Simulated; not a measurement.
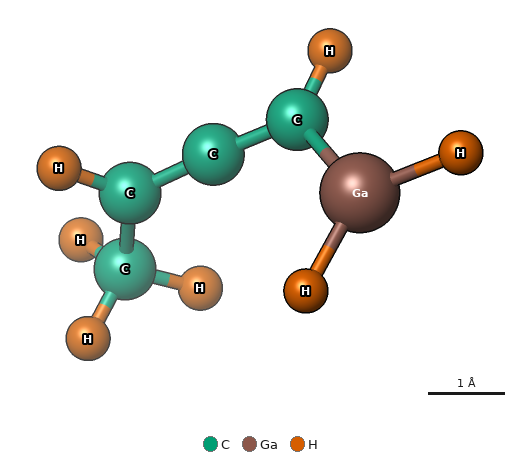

Figure 1. The structure as given in the input (ball-and-stick view, seen at a tilt). Sticks mark near contacts. Bond lengths as drawn: C–C 1.30 to 1.50 Å, C–Ga 1.95 Å, C–H 1.09 Å and Ga–H 1.57 Å.

## Molecular dynamics, with input and output: C4H7Ga (part 1 of 3)

The run: molecular dynamics of C4H7Ga. Method and program: RKS PBE/def2-SVP.

The geometry comes from this level: PBE0-D4/def2-TZVP.

## Input
```yaml
crystal:
  periodic: [false, false, false]
  atoms:
    - {symbol: C, position_ang: [-1.072599, 0.889297, -0.780553]}
    - {symbol: C, position_ang: [0.082361, 0.629110, -0.232051]}
    - {symbol: C, position_ang: [1.227584, 0.305589, 0.298716]}
    - {symbol: C, position_ang: [1.397590, -0.262964, 1.674495]}
    - {symbol: Ga, position_ang: [-1.975128, -0.521709, -1.775344]}
    - {symbol: H, position_ang: [-1.499453, 1.884399, -0.668512]}
    - {symbol: H, position_ang: [2.123484, 0.465934, -0.297494]}
    - {symbol: H, position_ang: [2.026991, 0.385902, 2.290505]}
    - {symbol: H, position_ang: [1.885238, -1.241241, 1.632479]}
    - {symbol: H, position_ang: [0.435420, -0.380750, 2.173413]}
    - {symbol: H, position_ang: [-3.366206, -0.238374, -2.445679]}
    - {symbol: H, position_ang: [-1.265282, -1.915191, -1.869976]}
basis:
  gaussian: {orbitals: def2-SVP}
hamiltonian: {xc: {name: PBE}}
md: {timestep: 1 fs, n_steps: 50, ensemble: nvt_langevin, temperature: 500, initial_velocities: maxwell_boltzmann, friction: 0.01, seed: 102}
```

Run on 4 threads of Arm Neoverse V1, 23 GiB of memory available, shared host.

Launched with:
```bash
dft run in.yaml --threads 4 --pin off --events-out ev --progress --plain --max-ram 10444MiB
```

## Output
```
Functional definition: PBE
  name "PBE"
  cite "Perdew, Burke & Ernzerhof, Phys. Rev. Lett. 77, 3865 (1996) doi:10.1103/PhysRevLett.77.3865"
  parent pbe
  parameter kappa = 0.804
  parameter beta = 0.06672455060314922
  exchange = pbe_x(kappa = kappa, mu = beta*pi^2/3)
  correlation = pbe_c(beta = beta)
1393 factors; their error is unknown
mean field evaluation 1: about -56602.2424 eV, gradient 7.0e1 eV
mean field evaluation 2: about -56562.2408 eV, gradient 1.3e2 eV
mean field evaluation 4: about -56613.8489 eV, gradient 1.7e1 eV
mean field evaluation 8: about -56614.5433 eV, gradient 3.0e-1 eV
mean field evaluation 16: about -56614.4820 eV, gradient 2.2e-3 eV
mean field -56614.48195173 eV, -2080.5438370520 hartree, gradient 5.2e-5 eV, S^2 0.000000; 0 other end points of the search recorded, 0 dependent functions left out
the calculation of the forces begins
reference -56614.48199627 eV, -2080.5438386886 hartree; 31, 31 occupied and 92, 92 virtual orbitals, 1393 factors
md step     0: t =     0.00 fs  T =   458.3 K  F+E_penalty+E_count = -56614.48195173 eV  E_kin = 0.710930 eV  (30 SCF iters)
these checks for a lower state are left out or cut short: starts, cluster_reference, orbital_swaps, neighbouring_geometries, increment
1393 factors; their error is unknown
mean field -56614.47206811 eV, -2080.5434738355 hartree, gradient 2.7e-5 eV, S^2 0.000000; 0 other end points of the search recorded, 0 dependent functions left out
the calculation of the forces begins
reference -56614.47211263 eV, -2080.5434754718 hartree; 31, 31 occupied and 92, 92 virtual orbitals, 1393 factors
md step     1: t =     1.00 fs  T =   415.0 K  F+E_penalty+E_count = -56614.47206811 eV  E_kin = 0.643677 eV  (31 SCF iters)
[... from here on the SCF iterations and repeated set-up lines of each step are left out, up to the last step ...]
md step     2: t =     2.00 fs  T =   317.8 K  F+E_penalty+E_count = -56614.33925303 eV  E_kin = 0.492903 eV  (31 SCF iters)
md step     3: t =     3.00 fs  T =   257.3 K  F+E_penalty+E_count = -56614.21046860 eV  E_kin = 0.399061 eV  (31 SCF iters)
md step     4: t =     4.00 fs  T =   268.6 K  F+E_penalty+E_count = -56614.18239700 eV  E_kin = 0.416674 eV  (32 SCF iters)
md step     5: t =     5.00 fs  T =   302.4 K  F+E_penalty+E_count = -56614.25443927 eV  E_kin = 0.469129 eV  (31 SCF iters)
md step     6: t =     6.00 fs  T =   341.5 K  F+E_penalty+E_count = -56614.33474550 eV  E_kin = 0.529764 eV  (32 SCF iters)
md step     7: t =     7.00 fs  T =   327.9 K  F+E_penalty+E_count = -56614.30537581 eV  E_kin = 0.508550 eV  (32 SCF iters)
md step     8: t =     8.00 fs  T =   230.5 K  F+E_penalty+E_count = -56614.15267130 eV  E_kin = 0.357556 eV  (32 SCF iters)
md step     9: t =     9.00 fs  T =   177.6 K  F+E_penalty+E_count = -56614.04877448 eV  E_kin = 0.275423 eV  (33 SCF iters)
md step    10: t =    10.00 fs  T =   232.4 K  F+E_penalty+E_count = -56614.12506494 eV  E_kin = 0.360470 eV  (32 SCF iters)
md step    11: t =    11.00 fs  T =   313.0 K  F+E_penalty+E_count = -56614.26026444 eV  E_kin = 0.485556 eV  (33 SCF iters)
md step    12: t =    12.00 fs  T =   296.2 K  F+E_penalty+E_count = -56614.26722273 eV  E_kin = 0.459463 eV  (33 SCF iters)
md step    13: t =    13.00 fs  T =   244.0 K  F+E_penalty+E_count = -56614.15866745 eV  E_kin = 0.378410 eV  (33 SCF iters)
md step    14: t =    14.00 fs  T =   178.8 K  F+E_penalty+E_count = -56614.04768890 eV  E_kin = 0.277293 eV  (33 SCF iters)
md step    15: t =    15.00 fs  T =   179.3 K  F+E_penalty+E_count = -56614.03878978 eV  E_kin = 0.278174 eV  (33 SCF iters)
md step    16: t =    16.00 fs  T =   240.8 K  F+E_penalty+E_count = -56614.14111971 eV  E_kin = 0.373454 eV  (32 SCF iters)
md step    17: t =    17.00 fs  T =   305.5 K  F+E_penalty+E_count = -56614.25659163 eV  E_kin = 0.473882 eV  (33 SCF iters)
md step    18: t =    18.00 fs  T =   331.0 K  F+E_penalty+E_count = -56614.27068358 eV  E_kin = 0.513419 eV  (31 SCF iters)
md step    19: t =    19.00 fs  T =   283.5 K  F+E_penalty+E_count = -56614.14696937 eV  E_kin = 0.439698 eV  (33 SCF iters)
md step    20: t =    20.00 fs  T =   217.7 K  F+E_penalty+E_count = -56614.03327992 eV  E_kin = 0.337729 eV  (33 SCF iters)
md step    21: t =    21.00 fs  T =   259.1 K  F+E_penalty+E_count = -56614.11308030 eV  E_kin = 0.401880 eV  (33 SCF iters)
md step    22: t =    22.00 fs  T =   345.5 K  F+E_penalty+E_count = -56614.27924175 eV  E_kin = 0.535890 eV  (33 SCF iters)
md step    23: t =    23.00 fs  T =   368.5 K  F+E_penalty+E_count = -56614.31709104 eV  E_kin = 0.571624 eV  (32 SCF iters)
md step    24: t =    24.00 fs  T =   308.8 K  F+E_penalty+E_count = -56614.22677985 eV  E_kin = 0.479030 eV  (33 SCF iters)
md step    25: t =    25.00 fs  T =   291.0 K  F+E_penalty+E_count = -56614.14169802 eV  E_kin = 0.451309 eV  (32 SCF iters)
md step    26: t =    26.00 fs  T =   301.8 K  F+E_penalty+E_count = -56614.14951461 eV  E_kin = 0.468185 eV  (33 SCF iters)
md step    27: t =    27.00 fs  T =   335.1 K  F+E_penalty+E_count = -56614.23173463 eV  E_kin = 0.519729 eV  (32 SCF iters)
md step    28: t =    28.00 fs  T =   364.6 K  F+E_penalty+E_count = -56614.29835452 eV  E_kin = 0.565521 eV  (32 SCF iters)
md step    29: t =    29.00 fs  T =   321.8 K  F+E_penalty+E_count = -56614.25250864 eV  E_kin = 0.499128 eV  (31 SCF iters)
md step    30: t =    30.00 fs  T =   232.9 K  F+E_penalty+E_count = -56614.11147788 eV  E_kin = 0.361191 eV  (31 SCF iters)
md step    31: t =    31.00 fs  T =   222.7 K  F+E_penalty+E_count = -56614.05135880 eV  E_kin = 0.345360 eV  (31 SCF iters)
md step    32: t =    32.00 fs  T =   291.8 K  F+E_penalty+E_count = -56614.16299732 eV  E_kin = 0.452620 eV  (32 SCF iters)
md step    33: t =    33.00 fs  T =   400.9 K  F+E_penalty+E_count = -56614.30009480 eV  E_kin = 0.621834 eV  (31 SCF iters)
md step    34: t =    34.00 fs  T =   395.5 K  F+E_penalty+E_count = -56614.29727297 eV  E_kin = 0.613496 eV  (30 SCF iters)
md step    35: t =    35.00 fs  T =   348.5 K  F+E_penalty+E_count = -56614.16276856 eV  E_kin = 0.540522 eV  (32 SCF iters)
md step    36: t =    36.00 fs  T =   233.0 K  F+E_penalty+E_count = -56614.01098594 eV  E_kin = 0.361482 eV  (31 SCF iters)
md step    37: t =    37.00 fs  T =   221.8 K  F+E_penalty+E_count = -56613.95323374 eV  E_kin = 0.344013 eV  (31 SCF iters)
md step    38: t =    38.00 fs  T =   242.2 K  F+E_penalty+E_count = -56614.01083936 eV  E_kin = 0.375615 eV  (30 SCF iters)
md step    39: t =    39.00 fs  T =   358.7 K  F+E_penalty+E_count = -56614.12787190 eV  E_kin = 0.556393 eV  (31 SCF iters)
md step    40: t =    40.00 fs  T =   421.7 K  F+E_penalty+E_count = -56614.18323449 eV  E_kin = 0.654089 eV  (31 SCF iters)
md step    41: t =    41.00 fs  T =   367.3 K  F+E_penalty+E_count = -56614.07630039 eV  E_kin = 0.569800 eV  (31 SCF iters)
md step    42: t =    42.00 fs  T =   297.4 K  F+E_penalty+E_count = -56613.92776026 eV  E_kin = 0.461344 eV  (31 SCF iters)
md step    43: t =    43.00 fs  T =   326.7 K  F+E_penalty+E_count = -56613.94615228 eV  E_kin = 0.506823 eV  (31 SCF iters)
md step    44: t =    44.00 fs  T =   384.0 K  F+E_penalty+E_count = -56614.06354800 eV  E_kin = 0.595665 eV  (31 SCF iters)
md step    45: t =    45.00 fs  T =   397.8 K  F+E_penalty+E_count = -56614.08449021 eV  E_kin = 0.617101 eV  (31 SCF iters)
md step    46: t =    46.00 fs  T =   320.5 K  F+E_penalty+E_count = -56613.97375706 eV  E_kin = 0.497167 eV  (31 SCF iters)
md step    47: t =    47.00 fs  T =   205.9 K  F+E_penalty+E_count = -56613.84478360 eV  E_kin = 0.319372 eV  (32 SCF iters)
md step    48: t =    48.00 fs  T =   168.7 K  F+E_penalty+E_count = -56613.80497245 eV  E_kin = 0.261682 eV  (31 SCF iters)
md step    49: t =    49.00 fs  T =   233.4 K  F+E_penalty+E_count = -56613.88859679 eV  E_kin = 0.361975 eV  (33 SCF iters)
these checks for a lower state are left out or cut short: starts, cluster_reference, orbital_swaps, neighbouring_geometries, increment
1393 factors; their error is unknown
mean field -56614.01212786 eV, -2080.5265713431 hartree, gradient 6.6e-6 eV, S^2 0.000000; 0 other end points of the search recorded, 0 dependent functions left out
the calculation of the forces begins
reference -56614.01217219 eV, -2080.5265729721 hartree; 31, 31 occupied and 92, 92 virtual orbitals, 1393 factors
1393 factors; their error is unknown
mean field evaluation 416: about -56614.0121 eV, gradient 1.8e-5 eV
mean field -56614.01212786 eV, -2080.5265713431 hartree, gradient 1.8e-5 eV, S^2 0.000000; 1 other end points of the search recorded, 0 dependent functions left out
the calculation of the forces begins
reference -56614.01217219 eV, -2080.5265729721 hartree; 31, 31 occupied and 92, 92 virtual orbitals, 1393 factors
md step    50: t =    50.00 fs  T =   301.1 K  F+E_penalty+E_count = -56614.01212786 eV  E_kin = 0.467048 eV  (31 SCF iters)
```

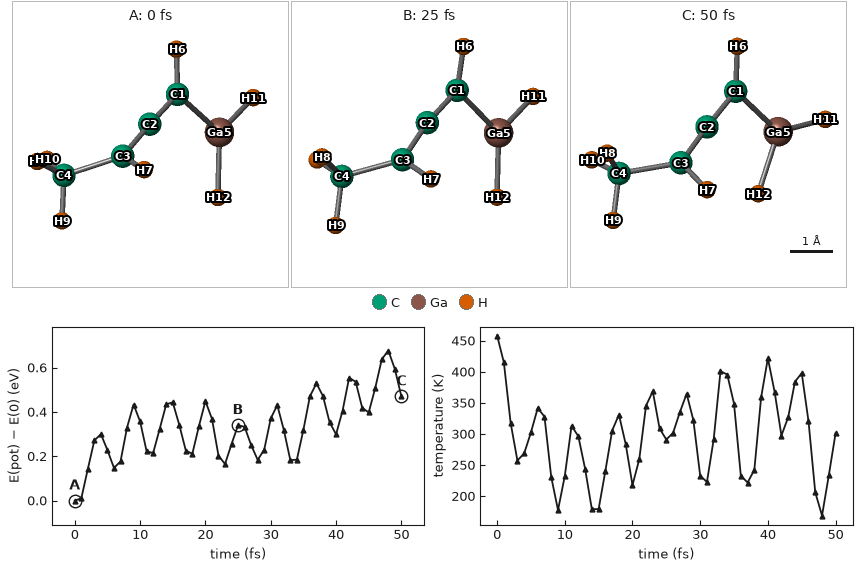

Figure 2. Frames of the molecular dynamics (ball-and-stick, seen at a tilt) above the curves, on which the letters mark them. The trajectory kept here has 51 frames over 50 fs. The temperature starts at 458 K, ranges from 169 to 458 K and averages 307 K over the second half. The potential energy ends 0.470 eV above its first value. After an unweighted best fit of the last frame on the first, the root-mean-square displacement is 0.35 Å, and H12 has moved furthest (0.60 Å).

```
Total energy: -56614.01217219 eV, -2080.5265729721 hartree
Atom 0 at    -1.147603     0.901160    -0.635486 Å, force     0.863995     0.198486     0.822588 eV/Å
Atom 1 at     0.016320     0.452140    -0.130601 Å, force     0.032042     0.546543    -0.081119 eV/Å
Atom 2 at     1.197799     0.014209     0.310207 Å, force     0.112461    -0.020050    -0.681365 eV/Å
Atom 3 at     1.667914    -0.265263     1.726851 Å, force    -0.627114    -1.088107     0.243730 eV/Å
Atom 4 at    -1.976863    -0.470443    -1.695449 Å, force     0.531689    -1.107470    -0.034253 eV/Å
Atom 5 at    -1.427696     1.968844    -0.536497 Å, force     0.171378    -0.035012    -0.115234 eV/Å
Atom 6 at     2.032259    -0.160124    -0.453168 Å, force    -0.883802     0.505740     0.491193 eV/Å
Atom 7 at     2.337626     0.594096     2.015650 Å, force    -0.275540    -0.628749     0.252980 eV/Å
Atom 8 at     2.239014    -1.250044     1.702727 Å, force    -0.070217     0.906562     0.175369 eV/Å
Atom 9 at     0.824069    -0.460027     2.485309 Å, force     0.835718     0.653199    -0.803558 eV/Å
Atom 10 at    -3.177159    -0.595992    -2.701035 Å, force    -0.110037     0.221410     0.030455 eV/Å
Atom 11 at    -0.851133    -1.617363    -1.466649 Å, force    -0.580574    -0.152553    -0.300787 eV/Å
Dipole moment:     0.118983     0.143583     0.145788 e Å
```

## Trajectory as extended XYZ (Å, eV, eV/Å), 51 frames, from step=0 to step=50
```
12
Properties=species:S:1:pos:R:3:forces:R:3 step=0 time_fs=0.0 energy=-56614.48195 temperature=458.3
C    -1.0726    0.8893   -0.7806   -0.6836  -0.1417  -0.4280
C     0.0824    0.6291   -0.2321    0.0036   0.0579  -0.0703
C     1.2276    0.3056    0.2987    0.4725  -0.2539   0.5429
C     1.3976   -0.2630    1.6745    0.0015   0.1022  -0.2429
Ga   -1.9751   -0.5217   -1.7753   -0.0706  -0.0228  -0.0477
H    -1.4995    1.8844   -0.6685   -0.3043   0.5588   0.0287
H     2.1235    0.4659   -0.2975    0.5425   0.0868  -0.3354
H     2.0270    0.3859    2.2905    0.3314   0.3120   0.3419
H     1.8852   -1.2412    1.6325    0.2603  -0.5042   0.0084
H     0.4354   -0.3807    2.1734   -0.4770  -0.0744   0.2881
H    -3.3662   -0.2384   -2.4457   -0.1623   0.0318  -0.0788
H    -1.2653   -1.9152   -1.8700    0.0860  -0.1525  -0.0068
12
Properties=species:S:1:pos:R:3:forces:R:3 step=1 time_fs=1.0 energy=-56614.47207 temperature=415.0
C    -1.0761    0.8958   -0.7868   -0.1785  -0.1124  -0.0400
C     0.0847    0.6324   -0.2239   -1.0234   0.3254  -0.5418
C     1.2245    0.2965    0.2983    1.5006  -0.1126  -0.0250
C     1.4019   -0.2617    1.6715    0.9660  -0.0984   0.7642
Ga   -1.9747   -0.5227   -1.7755   -0.1665   0.1666  -0.0140
H    -1.5283    1.8872   -0.6614   -0.1150   0.3150  -0.0222
H     2.1283    0.4603   -0.3453   -0.2539  -0.0938   0.3688
H     2.0506    0.4299    2.3120   -0.4355  -0.6816  -0.5050
H     1.8897   -1.2792    1.6339   -0.0874   0.5448   0.0892
H     0.4419   -0.3873    2.1966   -0.2052   0.0328   0.0430
H    -3.3682   -0.2030   -2.4276   -0.1488  -0.0072  -0.0909
H    -1.2820   -1.9126   -1.8699    0.1475  -0.2785  -0.0263
12
Properties=species:S:1:pos:R:3:forces:R:3 step=2 time_fs=2.0 energy=-56614.33925 temperature=317.8
C    -1.0793    0.9012   -0.7927    0.1616   0.0283   0.3076
C     0.0864    0.6350   -0.2172   -1.7920   0.5311  -0.8970
C     1.2220    0.2868    0.2980    2.2307   0.0420  -0.5533
C     1.4074   -0.2591    1.6686    1.3845  -0.4461   1.4984
Ga   -1.9744   -0.5238   -1.7755   -0.2409   0.2954   0.0133
H    -1.5562    1.8922   -0.6545    0.1138  -0.0043  -0.0875
H     2.1333    0.4563   -0.3888   -0.8440  -0.2381   0.9541
H     2.0715    0.4614    2.3278   -0.8521  -1.2440  -0.9884
H     1.8943   -1.3110    1.6391   -0.3157   1.2932   0.1152
H     0.4464   -0.3919    2.2175    0.1100   0.1390  -0.2151
H    -3.3702   -0.1676   -2.4081   -0.1307  -0.0517  -0.1034
H    -1.2949   -1.9136   -1.8678    0.1748  -0.3449  -0.0440
12
Properties=species:S:1:pos:R:3:forces:R:3 step=3 time_fs=3.0 energy=-56614.21047 temperature=257.3
C    -1.0823    0.9068   -0.7977    0.3260   0.2194   0.5852
C     0.0857    0.6376   -0.2115   -2.1867   0.6373  -1.0855
C     1.2207    0.2767    0.2967    2.4802   0.1951  -0.9350
C     1.4142   -0.2559    1.6667    1.3136  -0.8811   1.9543
Ga   -1.9741   -0.5248   -1.7751   -0.2866   0.3543   0.0396
H    -1.5823    1.8996   -0.6476    0.3500  -0.3392  -0.1625
H     2.1307    0.4510   -0.4243   -1.1183  -0.3243   1.3126
H     2.0843    0.4737    2.3332   -0.9656  -1.4169  -1.1570
H     1.8932   -1.3350    1.6488   -0.4173   1.7444   0.0938
H     0.4473   -0.3939    2.2345    0.4480   0.2436  -0.4716
H    -3.3721   -0.1336   -2.3883   -0.1069  -0.1003  -0.1166
H    -1.3051   -1.9199   -1.8625    0.1637  -0.3322  -0.0574
12
Properties=species:S:1:pos:R:3:forces:R:3 step=4 time_fs=4.0 energy=-56614.18240 temperature=268.6
C    -1.0863    0.9132   -0.8022    0.4656   0.2913   0.7985
C     0.0820    0.6401   -0.2061   -2.1958   0.6335  -1.1101
C     1.2210    0.2662    0.2951    2.2292   0.3742  -1.2141
C     1.4228   -0.2536    1.6660    0.9342  -1.2633   2.0427
Ga   -1.9733   -0.5258   -1.7748   -0.3308   0.3603   0.0632
H    -1.6036    1.9052   -0.6425    0.5037  -0.5311  -0.2235
H     2.1190    0.4413   -0.4492   -1.1297  -0.3505   1.4525
H     2.0842    0.4651    2.3277   -0.7843  -1.2409  -1.0485
H     1.8872   -1.3440    1.6581   -0.3799   1.8368   0.0608
H     0.4514   -0.3926    2.2448    0.6292   0.3016  -0.6251
H    -3.3753   -0.1023   -2.3668   -0.0719  -0.1525  -0.1294
H    -1.3153   -1.9311   -1.8566    0.1305  -0.2597  -0.0669
12
Properties=species:S:1:pos:R:3:forces:R:3 step=5 time_fs=5.0 energy=-56614.25444 temperature=302.4
C    -1.0908    0.9197   -0.8065    0.6150   0.2482   0.9597
C     0.0756    0.6420   -0.2006   -1.9116   0.5417  -1.0175
C     1.2228    0.2560    0.2941    1.5755   0.5570  -1.3688
C     1.4326   -0.2530    1.6669    0.3214  -1.5035   1.7144
Ga   -1.9720   -0.5263   -1.7745   -0.3781   0.3434   0.0870
H    -1.6194    1.9075   -0.6391    0.5684  -0.5806  -0.2648
H     2.0993    0.4274   -0.4611   -0.9164  -0.3198   1.3780
H     2.0744    0.4405    2.3125   -0.3131  -0.7141  -0.6483
H     1.8794   -1.3319    1.6691   -0.2035   1.4975   0.0128
H     0.4622   -0.3878    2.2478    0.5873   0.3044  -0.6306
H    -3.3792   -0.0742   -2.3431   -0.0401  -0.2029  -0.1464
H    -1.3250   -1.9430   -1.8517    0.0952  -0.1713  -0.0754
12
Properties=species:S:1:pos:R:3:forces:R:3 step=6 time_fs=6.0 energy=-56614.33475 temperature=341.5
C    -1.0941    0.9253   -0.8100    0.7207   0.0710   1.0294
C     0.0679    0.6432   -0.1952   -1.4718   0.4071  -0.8689
C     1.2249    0.2466    0.2919    0.6519   0.6565  -1.1741
C     1.4421   -0.2538    1.6695   -0.4850  -1.5369   0.8756
Ga   -1.9710   -0.5270   -1.7742   -0.4271   0.3545   0.1162
H    -1.6304    1.9032   -0.6376    0.5386  -0.4619  -0.2761
H     2.0715    0.4099   -0.4589   -0.4154  -0.2214   1.0091
H     2.0613    0.4090    2.2923    0.4085   0.1207   0.0273
H     1.8699   -1.3032    1.6804    0.1313   0.7018  -0.0386
H     0.4793   -0.3828    2.2408    0.2893   0.2734  -0.4494
H    -3.3822   -0.0484   -2.3195   -0.0195  -0.2463  -0.1664
H    -1.3364   -1.9525   -1.8490    0.0785  -0.1184  -0.0841
12
Properties=species:S:1:pos:R:3:forces:R:3 step=7 time_fs=7.0 energy=-56614.30538 temperature=327.9
C    -1.0960    0.9307   -0.8118    0.7562  -0.2375   0.9723
C     0.0589    0.6442   -0.1909   -0.8704   0.2362  -0.6584
C     1.2270    0.2378    0.2873   -0.5367   0.6641  -0.5559
C     1.4516   -0.2558    1.6725   -1.4448  -1.1872  -0.3315
Ga   -1.9703   -0.5278   -1.7737   -0.4610   0.3794   0.1482
H    -1.6369    1.8943   -0.6413    0.4152  -0.1835  -0.2460
H     2.0409    0.3898   -0.4456    0.3843  -0.0594   0.3083
H     2.0511    0.3775    2.2735    1.2620   1.1211   0.8455
H     1.8604   -1.2651    1.6896    0.6422  -0.5885  -0.0806
H     0.5005   -0.3776    2.2269   -0.2087   0.2174  -0.1271
H    -3.3841   -0.0265   -2.2988   -0.0083  -0.2804  -0.1853
H    -1.3476   -1.9605   -1.8491    0.0701  -0.0819  -0.0894
```

Time and hardware: the run behind this (12 atoms in its input) needed 64 s (wall time) on 4 threads of Arm Neoverse V1. The machine was shared with other jobs. The program was a development build.
